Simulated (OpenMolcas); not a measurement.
## Run report: Pr⁴⁺, multiconfigurational calculation

System: Pr⁴⁺, among 6 point charges of −1.5 e at 3.18 Å, tetragonal octahedron (D4h), axial distortion 0.95, whose field is part of the energies.
Method: state-averaged CASSCF, active space 1 electron in the shell 4f, basis ANO-RCC-VDZP, DKH2 scalar Hamiltonian, spin-orbit coupling by RASSI with atomic mean-field integrals (OpenMolcas).

Key numbers:

| quantity | value |
| --- | --- |
| outcome | converged |
| energy of the lowest spin-free term | −9233.19955 hartree |
| energy of the lowest spin-orbit level | −9233.20757 hartree |
| largest spread among components of a term | 0.0 cm⁻¹ |
| hardware | 1 CPU thread, shared host |
| wall time | 2.4 s |

Notes:

Caveats: point charges have no covalency.

Input file:
```
&GATEWAY
Coord
1

Pr 0.0 0.0 0.0
Basis=ANO-RCC-VDZP
Group=XYZ
NoMove
AngMom=0.0 0.0 0.0
AMFI
XField
3 Angstrom 0
3.180000 0.000000 0.000000 -1.500000
0.000000 3.180000 0.000000 -1.500000
0.000000 0.000000 3.021000 -1.500000
&SEWARD
&RASSCF
FileOrb=start.orb
Symmetry=2
Spin=2
nActEl=1 0 0
Inactive=15 12
Ras2=0 7
CIRoot=7 7 1
SDav=7
CIMx=300
Iter=120 100
PrWF=0.3
OrbListing=Nothing
MaxOrb=0
>>> COPY $Project.JobIph JOB001
&RASSI
NrOfJobIphs=1 7
1 2 3 4 5 6 7
IphNames
JOB001
EJob
SpinOrbit
DIPRint=1.0
SOCoupling=1000.0
Subsets=2
Property=9
'ANGMOM' 1 'ANGMOM' 2 'ANGMOM' 3 'MLTPL  1' 1 'MLTPL  1' 2 'MLTPL  1' 3
'AMFI' 1 'AMFI' 2 'AMFI' 3
SOProperty=3
'ANGMOM' 1 'ANGMOM' 2 'ANGMOM' 3
```

The file start.orb holds starting orbitals from an earlier step. A driver script formed the levels outside the program, from RASSI's spin-orbit matrix and the active-space energies, averaged over the components of each term or state.

Launched with:
```bash
OMP_NUM_THREADS=1 MOLCAS_MEM=2252 MOLCAS_PROJECT=a pymolcas a.inp > a.log  # once for each step of the input, in one work folder
```

The program's output (extracts):
```
--- SEWARD ---
Basis set label: PR.ANO-RCC...7S6P4D2F1G.

      Electronic valence basis set:
      ------------------
      Associated Effective Charge  59.000000 au
      Associated Actual Charge     59.000000 au
      Nuclear Model: Point charge

      Shell  nPrim  nBasis  Cartesian Spherical Contaminant
         s      25       7        X
         p      22       6        X
         d      15       4                 X
         f      11       2                 X
         g       4       1                 X
                  Relativistic Douglas-Kroll-Hess integrals:
                    - DKH order of Hamiltonian: 2
                    - DKH order of Properties : 0
                  Atomic mean-field integrals
--- RASSCF ---
Wave function specifications:
      -----------------------------

      Number of closed shell electrons          54
      Number of electrons in active shells       1
      Max number of holes in RAS1 space          0
      Max nr of electrons in RAS3 space          0
      Number of inactive orbitals               27
      Number of active orbitals                  7
      Number of secondary orbitals              34
      Spin quantum number                      0.5
      State symmetry                             2
Orbital specifications:
      -----------------------

      Symmetry species                           1   2
                                                ag  au
      Frozen orbitals                            0   0
      Inactive orbitals                         15  12
      Active orbitals                            0   7
      RAS1 orbitals                              0   0
      RAS2 orbitals                              0   7
      RAS3 orbitals                              0   0
      Secondary orbitals                        21  13
      Deleted orbitals                           0   0
      Number of basis functions                 36  32
      Number of CSFs                             7
      Number of root(s) required                 7
      Iter CI   SX   CI       RASSCF       Energy    max ROT     max BLB   max BLB  Level Ln srch  Step   QN
          iter iter root      energy       change     param      element    value   shift minimum  type update
 Nr of preliminary CI iterations:   1
      Total energies have been shifted. Add                -9000.00 au
        1   1    7    0  -232.89318936    0.00E+00  -1.77E-01*  12  25 2 -4.52E-01*  0.00   0.00    SX    NO
        2   1    6    0  -233.18829566   -2.95E-01* -7.22E-02   11  24 1  8.93E-02*  0.05   0.00    SX    NO
        3   1    5    0  -233.19771359   -9.42E-03*  3.38E-02   12  25 2 -1.75E-02*  0.00   0.00    SX    NO
        4   1    5    0  -233.19875682   -1.04E-03* -1.53E-02   11  24 1  8.39E-03*  0.01   0.00    SX    NO
        5   1    5    0  -233.19893062   -1.74E-04* -1.14E-02   10  23 1 -3.39E-03*  0.00   0.65    QN   YES
        6   1    5    0  -233.19899831   -6.77E-05* -5.05E-03   12  25 1 -6.27E-04*  0.00   0.90    QN   YES
        7   1    5    0  -233.19900049   -2.18E-06* -2.21E-03   14  27 1  7.83E-04*  0.01   0.56    LS   YES
        8   1    4    0  -233.19900412   -3.64E-06*  5.30E-04   11  24 1  1.94E-04*  0.00   1.01    QN   YES
        9   1    4    0  -233.19900431   -1.94E-07* -1.39E-04   12  16 2  4.90E-05   0.00   0.98    QN   YES
       10   1    4    0  -233.19900432   -2.84E-09  -5.45E-05   12  16 2  2.28E-05   0.00   0.73    QN   YES
      Convergence after 10 iterations
       11   1    4    0  -233.19900432   -2.54E-09  -5.45E-05   12  16 2  4.11E-06   0.00   0.73    QN   YES
      Natural orbitals and occupation numbers for root  1
      sym 2:   0.000000   1.000000  -0.000000  -0.000000   0.000000   0.000000   0.000000
      Natural orbitals and occupation numbers for root  2
      sym 2:   1.000000   0.000000   0.000000  -0.000000   0.000000   0.000000   0.000000
      Natural orbitals and occupation numbers for root  3
      sym 2:  -0.000000   0.000000   0.000000  -0.000000   0.000000  -0.000000   1.000000
::    RASSCF root number  1 Total energy:  -9233.19954883
::    RASSCF root number  2 Total energy:  -9233.19931827
::    RASSCF root number  3 Total energy:  -9233.19931827
::    RASSCF root number  4 Total energy:  -9233.19915818
::    RASSCF root number  5 Total energy:  -9233.19866897
::    RASSCF root number  6 Total energy:  -9233.19866897
::    RASSCF root number  7 Total energy:  -9233.19834875
--- RASSI ---
SPIN-FREE ENERGIES:
  (Shifted by EMIN (a.u.) =      -9233.1995488309)

 SF State       Relative EMIN(au)   Rel lowest level(eV)    D:o, cm**(-1)      L_eff

     1             0.0000000000        0.0000000000              0.0000         3.0
     2             0.0002305590        0.0062738308             50.6019         3.0
     3             0.0002305590        0.0062738308             50.6019         3.0
     4             0.0003906505        0.0106301422             85.7379         3.0
     5             0.0008798616        0.0239422545            193.1073         3.0
     6             0.0008798616        0.0239422545            193.1073         3.0
     7             0.0012000840        0.0326559487            263.3880         3.0
     Dipole printing threshold changed to   1.00000000E+00
Eigenvalues of complex Hamiltonian:
   -----------------------------------
  (Shifted by EMIN (a.u.) =      -9233.1995488309)

 SO State       Relative EMIN(au)   Rel lowest level(eV)    D:o, cm**(-1)     J-value

     1            -0.0080213075        0.0000000000              0.0000         1.5
     2            -0.0080213075        0.0000000000              0.0000         1.5
     3            -0.0077070672        0.0085509146             68.9678         1.8
     4            -0.0077070672        0.0085509146             68.9678         1.8
     5            -0.0072089882        0.0221043351            178.2835         2.5
     6            -0.0072089882        0.0221043351            178.2835         2.5
     7             0.0062990321        0.3896762930           3142.9513         2.7
     8             0.0062990321        0.3896762930           3142.9513         2.7
     9             0.0064088947        0.3926658070           3167.0633         1.5
    10             0.0064088947        0.3926658070           3167.0633         1.5
    11             0.0068391467        0.4043735589           3261.4927         3.2
    12             0.0068391467        0.4043735589           3261.4927         3.2
    13             0.0072018652        0.4142436335           3341.1002         3.4
    14             0.0072018652        0.4142436335           3341.1002         3.4
Weights of the five most important spin-orbit-free states for each spin-orbit state.

 SO State  Total energy (au)           Spin-free states, spin, and weights
 -------------------------------------------------------------------------------------------------------
    1        -0.008021       1 0.5  0.3310    2 0.5  0.3223    3 0.5  0.3223    4 0.5  0.0184    5 0.5  0.0030
    2        -0.008021       1 0.5  0.3310    2 0.5  0.3223    3 0.5  0.3223    4 0.5  0.0184    5 0.5  0.0030
    3        -0.007707       4 0.5  0.4145    5 0.5  0.1555    6 0.5  0.1555    1 0.5  0.1123    3 0.5  0.0811
    4        -0.007707       4 0.5  0.4145    5 0.5  0.1555    6 0.5  0.1555    1 0.5  0.1123    3 0.5  0.0811
    5        -0.007209       7 0.5  0.4157    6 0.5  0.2645    5 0.5  0.2645    3 0.5  0.0276    2 0.5  0.0276
    6        -0.007209       7 0.5  0.4157    6 0.5  0.2645    5 0.5  0.2645    3 0.5  0.0276    2 0.5  0.0276
    7         0.006299       1 0.5  0.5320    4 0.5  0.2705    2 0.5  0.0887    3 0.5  0.0887    6 0.5  0.0101
    8         0.006299       1 0.5  0.5320    4 0.5  0.2705    2 0.5  0.0887    3 0.5  0.0887    6 0.5  0.0101
    9         0.006409       3 0.5  0.4714    2 0.5  0.4714    6 0.5  0.0212    5 0.5  0.0212    7 0.5  0.0148
   10         0.006409       3 0.5  0.4714    2 0.5  0.4714    6 0.5  0.0212    5 0.5  0.0212    7 0.5  0.0148
   11         0.006839       5 0.5  0.3314    6 0.5  0.3314    4 0.5  0.2966    1 0.5  0.0247    3 0.5  0.0079
   12         0.006839       5 0.5  0.3314    6 0.5  0.3314    4 0.5  0.2966    1 0.5  0.0247    2 0.5  0.0079
```

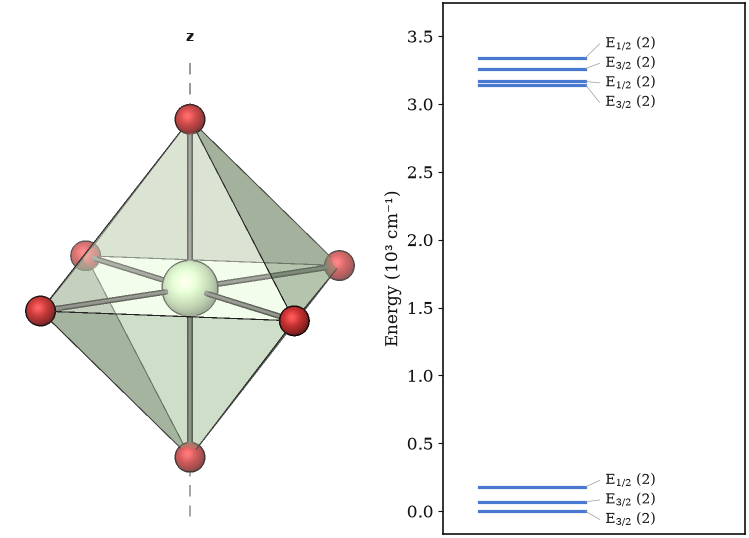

Pr⁴⁺ (4f) among 6 point charges of −1.5 e at 3.18 Å, arranged as: tetragonal octahedron (D4h), axial distortion 0.95, with its levels. Labels give the representation in O, Td, D4 or D3 as the site allows (double group for half-integer spin) where it could be assigned and, in brackets, the degeneracy; spin-free states, where drawn, share the zero of the spin-orbit levels. The ground level is E₃/₂, a Kramers doublet, 100 % from states of spin multiplicity 2, effective J = 2.50, with |mJ| = 5/2 the largest share (65 %). Its principal g values are 1.82, 1.82 and 1.90, isotropic. The next level lies at 69 cm⁻¹ (E₃/₂). The lowest J multiplet spreads over 178 cm⁻¹.
